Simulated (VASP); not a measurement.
# FeSb: structure and properties in VASP, part 4 of 8

Wanted: the relaxed cell of FeSb and its properties. The start is a cell from a database of measured crystal structures.

VASP 6.6.1; PBEsol, DFT+U (Fe d 5 eV), spin-polarised from a ferromagnetic start; plane waves and PAW (Fe, Sb).

Still holding for the runs below: The magnetic state follows from one typed start and may not be the lowest. The k-mesh is coarse for a metal. A U on the itinerant d states of such a compound is hard to justify; it moves the bands at the Fermi level and favours large moments.

So far, moment of the cell, from the last line of the log (μB): step 2 (full relaxation (PBEsol + U)) 6.30; step 3 (k-mesh 7×7×5) 6.32. The relaxed cell has a = 4.236, c = 5.403 Å (conventional setting).

The database entry behind the starting cell differs from later determinations by our own check (0.1 to 0.3 % short, probably kX units), so it need not match the best structure at ambient conditions.

### Step 4. Density, ELF and potential (PBEsol + U)

A single point on the relaxed cell gives a clean self-consistent state, with density, ELF and potential written out.

Input file INCAR:

```
SYSTEM = FeSb
PREC = Accurate
ENCUT = 400
EDIFF = 1E-06
NELM = 100
ISMEAR = 0
SIGMA = 0.05
LREAL = .FALSE.
ALGO = Normal
GGA = PS
NBANDS = 21
ISPIN = 2
MAGMOM = 3 3 0 0
LDAU = .TRUE.
LDAUTYPE = 2
LDAUL = 2 -1
LDAUU = 5 0
LDAUJ = 0 0
LDAUPRINT = 1
LASPH = .TRUE.
LMAXMIX = 4
LORBIT = 11
LWAVE = .FALSE.
LCHARG = .TRUE.
ISIF = 2
LELF = .TRUE.
LVHAR = .TRUE.
```

Input file POSCAR:

```
FeSb
1.0
    4.2356207301      0.0000000000      0.0000000000
   -2.1178103651      3.6681551531      0.0000000000
    0.0000000000      0.0000000000      5.4033270623
Fe Sb
2 2
Direct
    0.0000000000      0.0000000000      0.0000000000
    0.0000000000      0.0000000000      0.5000000000
    0.3333333333      0.6666666667      0.2500000000
    0.6666666667      0.3333333333      0.7500000000
```

Input file KPOINTS:

```
Automatic mesh
0
Gamma
7 7 5
0 0 0
```

Potentials, in the order of the species: Fe and Sb (PBE family, release 64).

The run is started by

```sh
$ mpirun -np 4 vasp_std
```

The program printed:

```text
[banner, memory and clock lines left out]
running    4 mpi-ranks, on    1 nodes
 distrk:  each k-point on    4 cores,    1 groups
 distr:  one band on    1 cores,    4 groups

 POSCAR found type information on POSCAR FeSb
 POSCAR found :  2 types and       4 ions
 [... a notice as in an earlier step ...]

 LDA part: xc-table for (Slater+PW92), standard interpolation
|                                                                             |
|           W    W    AA    RRRRR   N    N  II  N    N   GGGG   !!!           |
|           W    W   A  A   R    R  NN   N  II  NN   N  G    G  !!!           |
|           W    W  A    A  R    R  N N  N  II  N N  N  G       !!!           |
|           W WW W  AAAAAA  RRRRR   N  N N  II  N  N N  G  GGG   !            |
|           WW  WW  A    A  R   R   N   NN  II  N   NN  G    G                |
|           W    W  A    A  R    R  N    N  II  N    N   GGGG   !!!           |
|                                                                             |
|     The number of bands has been changed from the values supplied in        |
|     The orbitals not found in the WAVECAR file will be initialized with     |
|     random numbers, which is usually adequate. For correlated               |
|     calculations, however, you should redo the groundstate calculation.     |
|     I found NBANDS = 21. Now, NBANDS = 24.                                  |
|                                                                             |

 POSCAR, INCAR and KPOINTS ok, starting setup
 FFT: planning ... GRIDC
 FFT: planning ... GRID_SOFT
 FFT: planning ... GRID
 WAVECAR not read
 entering main loop
       N       E                     dE             d eps       ncg     rms          rms(c)
DAV:   1     0.136418263401E+03    0.13642E+03   -0.86062E+03  2312   0.830E+02
DAV:   2    -0.127875332031E+02   -0.14921E+03   -0.13969E+03  2352   0.209E+02
DAV:   3    -0.205785535844E+02   -0.77910E+01   -0.75106E+01  3024   0.608E+01
DAV:   4    -0.207287803399E+02   -0.15023E+00   -0.15004E+00  2528   0.828E+00
DAV:   5    -0.207333778051E+02   -0.45975E-02   -0.45972E-02  3056   0.153E+00    0.195E+01
DAV:   6    -0.212521050449E+02   -0.51873E+00   -0.33304E+01  2704   0.101E+02    0.270E+01
DAV:   7    -0.191430035601E+02    0.21091E+01   -0.10534E+01  2688   0.539E+01    0.710E+00
DAV:   8    -0.195082521240E+02   -0.36525E+00   -0.10626E+00  3248   0.661E+00    0.377E+00
DAV:   9    -0.197567941300E+02   -0.24854E+00   -0.67487E-01  3336   0.675E+00    0.241E+00
DAV:  10    -0.198852713895E+02   -0.12848E+00   -0.12275E-01  3000   0.402E+00    0.126E+00
DAV:  11    -0.199515570461E+02   -0.66286E-01   -0.10606E-01  2984   0.392E+00    0.661E-01
DAV:  12    -0.199677887428E+02   -0.16232E-01   -0.17341E-02  3096   0.160E+00    0.471E-01
DAV:  13    -0.199736801621E+02   -0.58914E-02   -0.57180E-03  3008   0.979E-01    0.164E-01
DAV:  14    -0.199741748951E+02   -0.49473E-03   -0.10946E-03  3072   0.308E-01    0.740E-02
DAV:  15    -0.199742438577E+02   -0.68963E-04   -0.11102E-04  3448   0.107E-01    0.348E-02
DAV:  16    -0.199742592921E+02   -0.15434E-04   -0.32508E-05  3616   0.833E-02    0.167E-02
DAV:  17    -0.199742670657E+02   -0.77736E-05   -0.11645E-05  3072   0.308E-02    0.101E-02
DAV:  18    -0.199742678520E+02   -0.78627E-06   -0.13286E-06  1472   0.130E-02
   1 F= -.19974268E+02 E0= -.19973424E+02  d E =-.168810E-02  mag=     6.3186
```

Run time: 1.8 min. Hardware: 4 MPI ranks of AMD EPYC 7R43, shared host; peak memory 0.39 GiB; 7 min of CPU time.

Parts of OUTCAR (step 4):

```text
  LATTYP: Found a hexagonal cell.
 ALAT       =     4.2356207301
 C/A-ratio  =     1.2756871794

 Found     24 irreducible k-points:

   k-points           NKPTS =     24   k-points in BZ     NKDIM =     24   number of bands    NBANDS=     24

   ENCUT  =  400.0 eV  29.40 Ry    5.42 a.u.   6.91  6.91  8.81*2*pi/ulx,y,z

   NELECT =      26.0000    total number of electrons

atom =   1  type =  1  l = 2

 onsite density matrix

spin component  1

  0.9489  0.0000  0.0000  0.0023  0.0000
  0.0000  0.9475  0.0000 -0.0000  0.0023
  0.0000  0.0000  0.9338  0.0000  0.0000
  0.0023 -0.0000  0.0000  0.9475 -0.0000
  0.0000  0.0023  0.0000 -0.0000  0.9489

spin component  2

  0.1516 -0.0000  0.0000 -0.1030 -0.0000
 -0.0000  0.1151 -0.0000 -0.0000 -0.1030
  0.0000 -0.0000  0.9001 -0.0000  0.0000
 -0.1030 -0.0000 -0.0000  0.1151  0.0000
 -0.0000 -0.1030  0.0000  0.0000  0.1516

 occupancies and eigenvectors

  o =  0.0288  v =  0.0000  0.0000  0.0000  0.0000  0.0000 -0.5744 -0.3433  0.0000 -0.6851 -0.2878      0.0000  0.0000  0.0000  0.0000  0.0000  0.0000  0.0000  0.0000  0.0000  0.0000
  o =  0.0288  v =  0.0000  0.0000  0.0000  0.0000  0.0000 -0.2878  0.6851 -0.0000 -0.3433  0.5744      0.0000  0.0000  0.0000  0.0000  0.0000  0.0000  0.0000  0.0000  0.0000  0.0000
  o =  0.2380  v =  0.0000  0.0000  0.0000  0.0000  0.0000 -0.6852  0.2877  0.0000  0.5744 -0.3432      0.0000  0.0000  0.0000  0.0000  0.0000  0.0000  0.0000  0.0000  0.0000  0.0000
  o =  0.2380  v =  0.0000  0.0000  0.0000  0.0000  0.0000 -0.3432 -0.5744 -0.0000  0.2877  0.6852      0.0000  0.0000  0.0000  0.0000  0.0000  0.0000  0.0000  0.0000  0.0000  0.0000
  o =  0.9001  v =  0.0000  0.0000  0.0000  0.0000  0.0000  0.0000 -0.0000  1.0000 -0.0000  0.0000      0.0000  0.0000  0.0000  0.0000  0.0000  0.0000  0.0000  0.0000  0.0000  0.0000
  o =  0.9338  v =  0.0000 -0.0000 -1.0000 -0.0000  0.0000  0.0000  0.0000  0.0000  0.0000  0.0000      0.0000  0.0000  0.0000  0.0000  0.0000  0.0000  0.0000  0.0000  0.0000  0.0000
  o =  0.9458  v =  0.5304 -0.3605  0.0000 -0.7199  0.2656  0.0000  0.0000  0.0000  0.0000  0.0000      0.0000  0.0000  0.0000  0.0000  0.0000  0.0000  0.0000  0.0000  0.0000  0.0000
  o =  0.9458  v = -0.2656 -0.7199  0.0000  0.3605  0.5304  0.0000  0.0000  0.0000  0.0000  0.0000      0.0000  0.0000  0.0000  0.0000  0.0000  0.0000  0.0000  0.0000  0.0000  0.0000
  o =  0.9506  v =  0.7199  0.2656  0.0000  0.5304  0.3605  0.0000  0.0000  0.0000  0.0000  0.0000      0.0000  0.0000  0.0000  0.0000  0.0000  0.0000  0.0000  0.0000  0.0000  0.0000
  o =  0.9506  v =  0.3605 -0.5304 -0.0000  0.2656 -0.7199  0.0000  0.0000  0.0000  0.0000  0.0000      0.0000  0.0000  0.0000  0.0000  0.0000  0.0000  0.0000  0.0000  0.0000  0.0000

atom =   2  type =  1  l = 2

 onsite density matrix

spin component  1

  0.9489 -0.0000  0.0000 -0.0023  0.0000
 -0.0000  0.9475 -0.0000 -0.0000 -0.0023
  0.0000 -0.0000  0.9338 -0.0000  0.0000
 -0.0023 -0.0000 -0.0000  0.9475  0.0000
  0.0000 -0.0023  0.0000  0.0000  0.9489

spin component  2

  0.1516  0.0000  0.0000  0.1030 -0.0000
  0.0000  0.1151  0.0000 -0.0000  0.1030
  0.0000  0.0000  0.9001  0.0000  0.0000
  0.1030 -0.0000  0.0000  0.1151 -0.0000
 -0.0000  0.1030  0.0000 -0.0000  0.1516

 occupancies and eigenvectors

  o =  0.0288  v =  0.0000  0.0000  0.0000  0.0000  0.0000 -0.5745  0.3431  0.0000  0.6853 -0.2876      0.0000  0.0000  0.0000  0.0000  0.0000  0.0000  0.0000  0.0000  0.0000  0.0000
  o =  0.0288  v =  0.0000  0.0000  0.0000  0.0000  0.0000 -0.2876 -0.6853 -0.0000  0.3431  0.5745      0.0000  0.0000  0.0000  0.0000  0.0000  0.0000  0.0000  0.0000  0.0000  0.0000
  o =  0.2380  v =  0.0000  0.0000  0.0000  0.0000  0.0000 -0.6852 -0.2877  0.0000 -0.5744 -0.3432      0.0000  0.0000  0.0000  0.0000  0.0000  0.0000  0.0000  0.0000  0.0000  0.0000
  o =  0.2380  v =  0.0000  0.0000  0.0000  0.0000  0.0000 -0.3432  0.5744 -0.0000 -0.2877  0.6852      0.0000  0.0000  0.0000  0.0000  0.0000  0.0000  0.0000  0.0000  0.0000  0.0000
  o =  0.9001  v =  0.0000  0.0000  0.0000  0.0000  0.0000  0.0000  0.0000  1.0000  0.0000  0.0000      0.0000  0.0000  0.0000  0.0000  0.0000  0.0000  0.0000  0.0000  0.0000  0.0000
  o =  0.9338  v =  0.0000  0.0000 -1.0000  0.0000  0.0000  0.0000  0.0000  0.0000  0.0000  0.0000      0.0000  0.0000  0.0000  0.0000  0.0000  0.0000  0.0000  0.0000  0.0000  0.0000
  o =  0.9458  v =  0.5304  0.3605  0.0000  0.7199  0.2656  0.0000  0.0000  0.0000  0.0000  0.0000      0.0000  0.0000  0.0000  0.0000  0.0000  0.0000  0.0000  0.0000  0.0000  0.0000
  o =  0.9458  v = -0.2656  0.7199  0.0000 -0.3605  0.5304  0.0000  0.0000  0.0000  0.0000  0.0000      0.0000  0.0000  0.0000  0.0000  0.0000  0.0000  0.0000  0.0000  0.0000  0.0000
  o =  0.9506  v = -0.7199  0.2656 -0.0000  0.5304 -0.3605  0.0000  0.0000  0.0000  0.0000  0.0000      0.0000  0.0000  0.0000  0.0000  0.0000  0.0000  0.0000  0.0000  0.0000  0.0000
  o =  0.9506  v = -0.3605 -0.5304  0.0000  0.2656  0.7199  0.0000  0.0000  0.0000  0.0000  0.0000      0.0000  0.0000  0.0000  0.0000  0.0000  0.0000  0.0000  0.0000  0.0000  0.0000

 E-fermi :   6.8043

 spin component 1
 k-point     1 :       0.0000    0.0000    0.0000
  band No.  band energies     occupation
    ...
      9       0.9329      1.00000
     10       1.3451      1.00000
     11       1.7760      1.00000
     12       1.7760      1.00000
     13       4.5132      1.00000
     14       6.8656      0.04142
     15       6.8656      0.04142
     16       7.5225      0.00000
     17       7.5225      0.00000
     18       9.2091      0.00000
    ...

 k-point     2 :       0.1429    0.0000    0.0000
  band No.  band energies     occupation
    ...
     11       1.7653      1.00000
     12       1.7759      1.00000
     13       4.4825      1.00000
     14       5.0318      1.00000
     15       5.8612      1.00000
     16       6.9765      0.00000
     17       8.4068      0.00000
     18       9.4359      0.00000
     19      10.4312      0.00000
     20      11.0838      0.00000
    ...

 k-point     3 :       0.2857    0.0000    0.0000
  band No.  band energies     occupation
    ...
     12       1.8299      1.00000
     13       3.2152      1.00000
     14       4.3867      1.00000
     15       4.8093      1.00000
     16       5.7586      1.00000
     17       8.0265      0.00000
     18       8.9907      0.00000
     19       9.9154      0.00000
     20      11.5095      0.00000
     21      11.5658      0.00000
    ...

 k-point     4 :       0.4286    0.0000    0.0000
  band No.  band energies     occupation
    ...
     13       3.2382      1.00000
     14       4.1823      1.00000
     15       4.1862      1.00000
     16       4.4693      1.00000
     17       6.7480      0.94419
     18       9.1258      0.00000
     19       9.2952      0.00000
     20      11.2409      0.00000
     21      11.3146      0.00000
     22      11.5441      0.00000
    ...

  Total        0.0188711      0.0188711      0.0177024     -0.0000000     -0.0000000      0.0000000
  in kB        0.3601483      0.3601483      0.3378436     -0.0000000     -0.0000000      0.0000000
  external PRESSURE =       0.3527134 kB  Pullay stress =       0.0000000 kB

  energy-cutoff  :      400.00
  volume of cell :       83.95
      direct lattice vectors                 reciprocal lattice vectors
     4.235620730  0.000000000  0.000000000     0.236092904  0.136308302  0.000000000
    -2.117810365  3.668155153  0.000000000     0.000000000  0.272616604  0.000000000
     0.000000000  0.000000000  5.403327062     0.000000000  0.000000000  0.185071159

 POSITION                                       TOTAL-FORCE (eV/Angst)
 -----------------------------------------------------------------------------------
      0.00000      0.00000      0.00000         0.000000      0.000000      0.000000
      0.00000      0.00000      2.70166         0.000000      0.000000      0.000000
     -0.00000      2.44544      1.35083        -0.000000      0.000000     -0.000000
      2.11781      1.22272      4.05250         0.000000     -0.000000      0.000000
 -----------------------------------------------------------------------------------
    total drift:                               -0.000000      0.000000      0.000000

  FREE ENERGIE OF THE ION-ELECTRON SYSTEM (eV)
  ---------------------------------------------------
  free  energy   TOTEN  =       -19.9742678520 eV

  energy  without entropy=      -19.9725797476  energy(sigma->0) =      -19.97342380

 total charge
# of ion       s       p       d       tot
------------------------------------------
    1        0.383   0.390   6.139   6.912
    2        0.383   0.390   6.139   6.912
    3        1.158   1.271   0.036   2.465
    4        1.158   1.271   0.036   2.465
--------------------------------------------------
tot          3.082   3.322  12.351  18.755

[... 5 parts as in an earlier step ...]

[... 10 further parts left out ...]
```

With spin, VASP writes an ELF for each channel.

This step gave:

* SCF cycles: 18
* bands: 24
* pressure: 0.03527 GPa

Valence electrons inside each PAW sphere by angular momentum. Sphere charges, by row:

```csv
atom,s (e),p (e),d (e),tot (e)
Fe1,0.383,0.39,6.139,6.912
Fe2,0.383,0.39,6.139,6.912
Sb3,1.158,1.271,0.036,2.465
Sb4,1.158,1.271,0.036,2.465
```

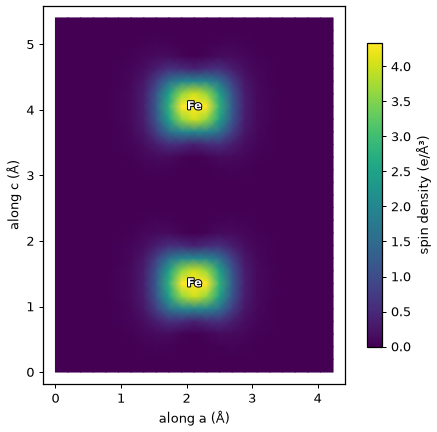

Spin density in the ac plane at fractional y = 0.000, with atoms of Fe within 0.2 Å of it. The map starts off the cell's origin, so that atoms lie inside it.

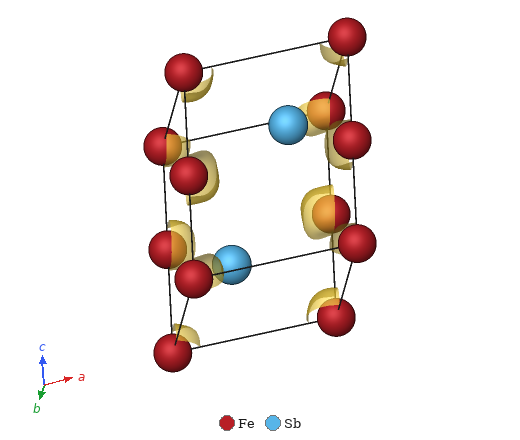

Surface of spin density = 0.56 e/Å³, which holds about 70 % of the integral of its size.

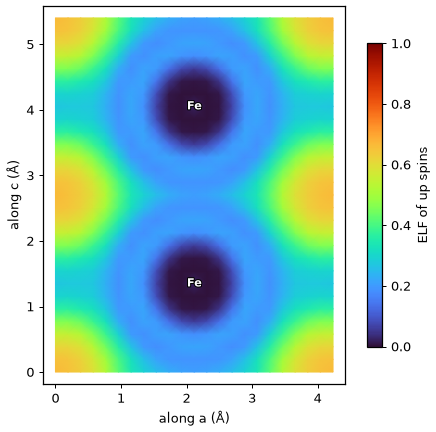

ELF of up spins in the ac plane at fractional y = 0.000, with atoms of Fe within 0.2 Å of it. It is the smooth field of the valence electrons, not physical close to the nuclei. The map starts off the cell's origin, so that atoms lie inside it.

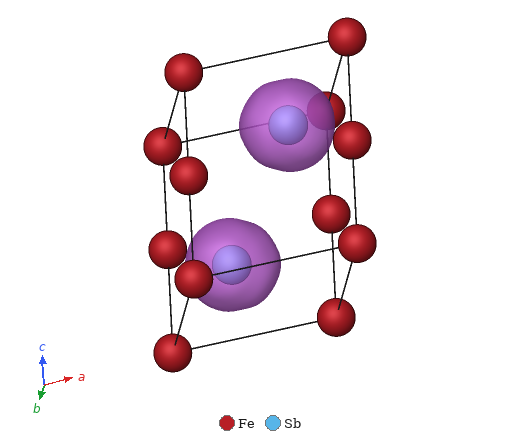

Surface of ELF of up spins = 0.73.

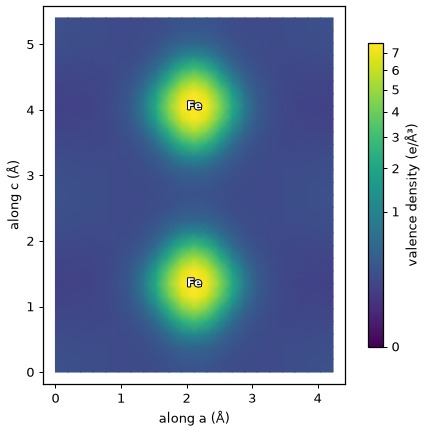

Valence density in the ac plane at fractional y = 0.000, with atoms of Fe within 0.2 Å of it. It is the smooth field of the valence electrons, not physical close to the nuclei. The map starts off the cell's origin, so that atoms lie inside it. The colour scale is stretched toward low values.

In this run the pressure is 0.04 GPa, small enough to go on.

(Continued in part 5 of 8.)

[Lines on the potential files, build, host, timing and source positions are cut from VASP's logs without a mark.]

[Logs are printed without paths, hosts, clocks, repeated set-up lines and the standing remarks that a program may print on its own settings, such as how far it seeks lower states.]

[Hosts, paths, dates, database ids (printed as entryN), source tags and the programs' standing remarks are cut or masked in the printed files.]

[A measured line is paired with the nearest computed mode of its activity, which favours agreement.]

[In band tables of VASP the shares of atoms and orbitals are scaled to a sum of 1 inside the atoms' spheres.]
